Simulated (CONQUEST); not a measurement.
## Single-point calculation at one volume of an equation of state, with input and output: W

The run: single-point calculation at one volume of an equation of state of W (Fm-3m, 2 atoms in the cell). Method and program: Kohn-Sham DFT of a periodic cell, PBEsol, PseudoDojo NC PBEsol, no spin polarisation (CONQUEST 1.3).

The structure derives from an entry of the Crystallography Open Database. It belongs to a series of runs on one base structure; here: volume scaled by 1.02.

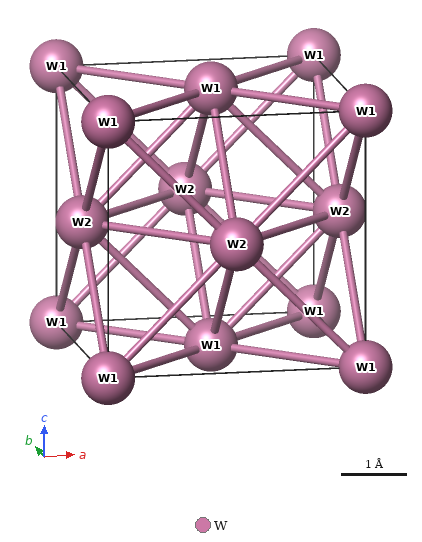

**Figure 1.** The structure as given in the input (ball-and-stick view of the cell 2 times as large as that of the calculation, set on its symmetry axes, seen slightly off an axis; atoms are numbered from 1 in the order of the input).

### The input
```
IO.Title W
IO.Coordinates coords.dat
IO.FractionalAtomicCoords T
IO.Iprint 2
IO.Iprint_init 1
General.NumberOfSpecies 1
General.PseudopotentialType hamann
AtomMove.TypeOfRun static
AtomMove.FullStress T
Grid.PointsAlongX 32
Grid.PointsAlongY 32
Grid.PointsAlongZ 40
DM.SolutionMethod diagon
Diag.MPMesh T
Diag.GammaCentred T
Diag.MPMeshX 9
Diag.MPMeshY 9
Diag.MPMeshZ 7
Diag.kT 0.00183747
minE.SCTolerance 1e-6
SC.MaxIters 100
IO.AtomChargeOutput T
%block ChemicalSpeciesLabel
1 183.850 W
%endblock
```

Launched with:
```bash
OMP_NUM_THREADS=1 Conquest
```

### What the program printed
```
Simulation cell dimensions:     5.4611 a0 x     5.4611 a0 x     7.7231 a0

      Atomic coordinates (a0)
         Atom         X         Y         Z  Species
            1    0.0000    0.0000    0.0000        1
            2    2.7305    2.7305    3.8615        1

         Monkhorst-Pack mesh:   9 x   9 x   7 gamma-centred
        This calculation includes non-local pseudopotentials,
         with a maximum core radius of      7.87260436

    Job title: W
    Job to be run: static calculation

    Ground state search:
      Support functions represented with PAO basis
      1:1 PAO to SF mapping
      Non-spin-polarised electrons
      Solving for the K matrix using diagonalisation
      Using Fermi-Dirac smearing

    Integration grid size:     32 x   32 x   40

    Integration grid spacing:  0.171 a0 x 0.171 a0 x 0.193 a0

    Number of species:  1
    --------------------------------------------------------
    |   #  mass (au)  Charge (e)  SF Rad (a0)  NSF  Label  |
    --------------------------------------------------------
    |   1    183.850      14.000        8.109   19  W      |
    --------------------------------------------------------
          SCF tolerance:                 0.00000100
          SCF iterations:               100

    LibXC version:  6. 2. 2
    Using the GGA functional Perdew, Burke & Ernzerhof SOL
    Using the GGA functional Perdew, Burke & Ernzerhof SOL

           radial cut-off to be used is taken to be max PAO cut-off radius for this species:    7.872604

           greatest ang. mom. for making density from PAOs:  2
    Minimum blocs/proc is      640. Maximum blocs/proc is      640
    set_atom_dens: In set_atomic_density, electrons :      28.000000000000
 matrix_size & matrix_size_padH =           38          38

    Screened ion int: energy:    -106.397840330905 Ha

    new_SC_potl: Starting.  Tolerance:  0.10000E-05

    PulayMixSC: Starting Pulay mixing, A_up =  0.500 A_dn =  0.500
    PulayMixSC: Spin non-polarised calculation.
          Harris-Foulkes Energy            :      -151.617405423935821 Ha
          GroundState Energy (E-(1/2)TS)   :      -151.617825834671521 Ha
          Free Energy (E-TS)               :      -151.618246245407192 Ha
          DFT Total Energy                 :      -151.589260833046922 Ha
          Total number of electrons        :        27.999999999999027
    PulayMixSC: Pulay iteration     1 residual:              0.32553E-02
          Harris-Foulkes Energy            :      -151.601061098317246 Ha
          GroundState Energy (E-(1/2)TS)   :      -151.601440905957020 Ha
          Free Energy (E-TS)               :      -151.601820713596794 Ha
          DFT Total Energy                 :      -151.600087328052552 Ha
          Total number of electrons        :        28.000016519899155
    PulayMixSC: Pulay iteration     2 residual:              0.96678E-03
          Harris-Foulkes Energy            :      -151.600418609553628 Ha
          GroundState Energy (E-(1/2)TS)   :      -151.600800272773824 Ha
          Free Energy (E-TS)               :      -151.601181935994020 Ha
          DFT Total Energy                 :      -151.600391041896216 Ha
          Total number of electrons        :        28.000027396000490
    PulayMixSC: Pulay iteration     3 residual:              0.28933E-03
          Harris-Foulkes Energy            :      -151.600393496382111 Ha
          GroundState Energy (E-(1/2)TS)   :      -151.600775829576548 Ha
          Free Energy (E-TS)               :      -151.601158162770957 Ha
          DFT Total Energy                 :      -151.600393478730609 Ha
          Total number of electrons        :        28.000030935114289
    PulayMixSC: Pulay iteration     4 residual:              0.68374E-05
          Harris-Foulkes Energy            :      -151.600393307495636 Ha
          GroundState Energy (E-(1/2)TS)   :      -151.600775613891130 Ha
          Free Energy (E-TS)               :      -151.601157920286653 Ha
          DFT Total Energy                 :      -151.600393305518452 Ha
          Total number of electrons        :        28.000032081462241
    PulayMixSC: Pulay iteration     5 residual:              0.23504E-05
          Harris-Foulkes Energy            :      -151.600393968149262 Ha
          GroundState Energy (E-(1/2)TS)   :      -151.600776267005642 Ha
          Free Energy (E-TS)               :      -151.601158565862022 Ha
          DFT Total Energy                 :      -151.600393968101827 Ha
          Total number of electrons        :        28.000032038138762
    PulayMixSC: Pulay iteration     6 residual:              0.19276E-06
    PulayMixSC: Reached SCF tolerance of  0.19276E-06 after      6 iterations
      | Number of electrons      =        28.000032
      |* band energy as 2Tr[K.H] =       -35.977868409366984 Ha
      |  screened ion-ion energy =      -106.397840330904657 Ha
      |  Ha correction           =         0.933045303325420 Ha
      |  XC correction           =       -10.157730083098365 Ha
      | GS Energy as E-(1/2)TS   =      -151.600776267005642 Ha
      | Free Energy as E-TS      =      -151.601158565862022 Ha
      |* Harris-Foulkes energy   =      -151.600393968149262 Ha
      |* DFT total energy        =      -151.600393968101827 Ha
      |  estimated accuracy      =        -0.000000000047436 Ha

    force: Forces on atoms (Ha/a0)
    force:  Atom   X              Y              Z
    force:     1  -0.0000000000  -0.0000000000   0.0000000000
    force:     2   0.0000000000   0.0000000000   0.0000000000

    force: Maximum force :        0.00000000(Ha/a0) on atom         1 in z direction
    force: Force Residual:        0.00000000 Ha/a0
    force: Total stress:         15.33537427     0.00000000     0.00000000 GPa
                             0.00000000    15.33537427     0.00000000
                             0.00000000     0.00000000    12.31034301
    force: Average pressure:    -14.32703052 GPa

    force: Finished force
    get_E_and_F: Change in energy during last step of electronic optimisation: -0.66065E-06

    BIBLIOGRAPHY: Please consider citing the following references in the conquest.bib file

    CONQUEST:         Bowler2002pt, Miyazaki2004, Nakata2020
    Basis:            Bowler2019
    DM:               Bowler:2006xr
    Pseudopotentials: Hamann2013, Bowler2019
    XC references from LibXC:
```

### File coords.dat
```
    5.4610559592     0.0000000000     0.0000000000
    0.0000000000     5.4610559592     0.0000000000
    0.0000000000     0.0000000000     7.7230994015
2
  0.0000000000   0.0000000000   0.0000000000 1 T T T
  0.5000000000   0.5000000000   0.5000000000 1 T T T
```

### Key numbers

```csv
quantity,value
outcome,converged
space group (tolerance 0.01 Å),Fm-3m (225)
electrons treated,28
free energy,−4125.2777 eV
Fermi energy,−7.069 eV
gap on the k-point mesh,none (metallic)
pressure,−14.33 GPa
largest force (length of the vector),under 0.001 eV/Å
hardware,"1 thread of Intel Xeon @ 2.90GHz (Ice Lake), 32 GiB of memory available, shared host"
wall time,74 s
peak memory,0.6 GiB
```

Spin–orbit coupling is left out, which matters for W. The cell is under a tension of 14.3 GPa at this level, so it is not at its equilibrium volume.
